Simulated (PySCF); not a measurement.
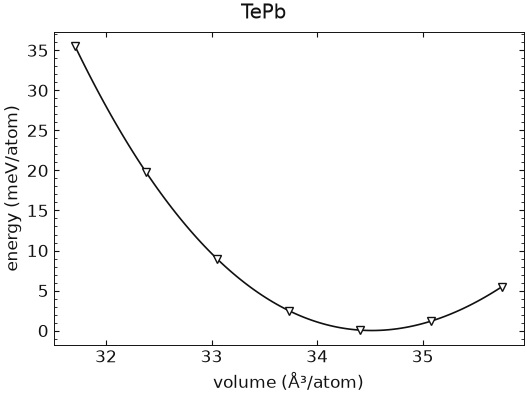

The plot gives the computed energy against volume for TePb, space group Fm-3m (No. 225).

The given structure:
```
CELL_PARAMETERS angstrom
0.00000 3.23100 3.23100
3.23100 0.00000 3.23100
3.23100 3.23100 0.00000
ATOMIC_POSITIONS crystal
Pb 0.00000 0.00000 0.00000
Te 0.50000 0.50000 0.50000
```

How it was computed, with PySCF 2.14.0: periodic DFT in Gaussian orbitals, no spin polarisation; energies at scaled volumes of the given cell, shape and fractions fixed, counted from the fit's minimum, third-order Birch-Murnaghan fit. Level: PBEsol.

```tsv
setting	value
k mesh	5×5×5
occupations	Fermi–Dirac
smearing width	0.05 eV
potentials	DZVP MOLOPT SR/GTH PBE
density cutoff	58 Ha
program settings	basis Pb DZVP-MOLOPT-SR-GTH-q4, basis Te DZVP-MOLOPT-SR-GTH-q6
```

This calculation gives: equilibrium volume 34.52 Å³/atom and bulk modulus 42.5 GPa.

Now the level changes from PBEsol to PBE. The second calculation uses k mesh 6×6×6. Predict the effect.

The equilibrium volume rises from 34.52 to 35.43 Å³/atom (+2.6 %) and the bulk modulus falls from 42.5 to 38.8 GPa (−8.7 %).

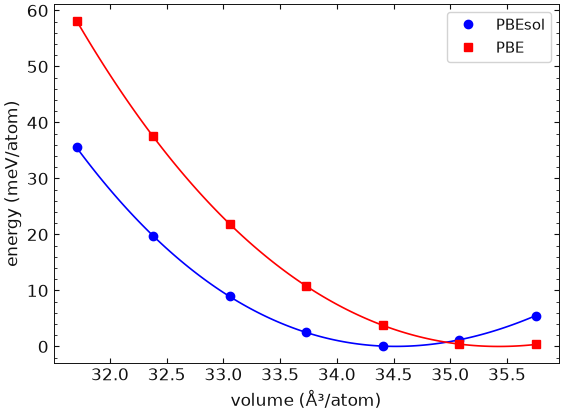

The two results together.

For both, limits of the calculation: spin-orbit coupling left out, heavy elements.

V0 and the bulk modulus come from third-order Birch–Murnaghan fits.

Time and hardware: of two timed runs behind this (inputs of 2 atoms), the shorter took 2.3 min of wall time and the longer 4.8 min, on 4 threads of Arm Neoverse V1 or Intel Xeon 6975P-C (Granite Rapids). The hosts were shared with other jobs.
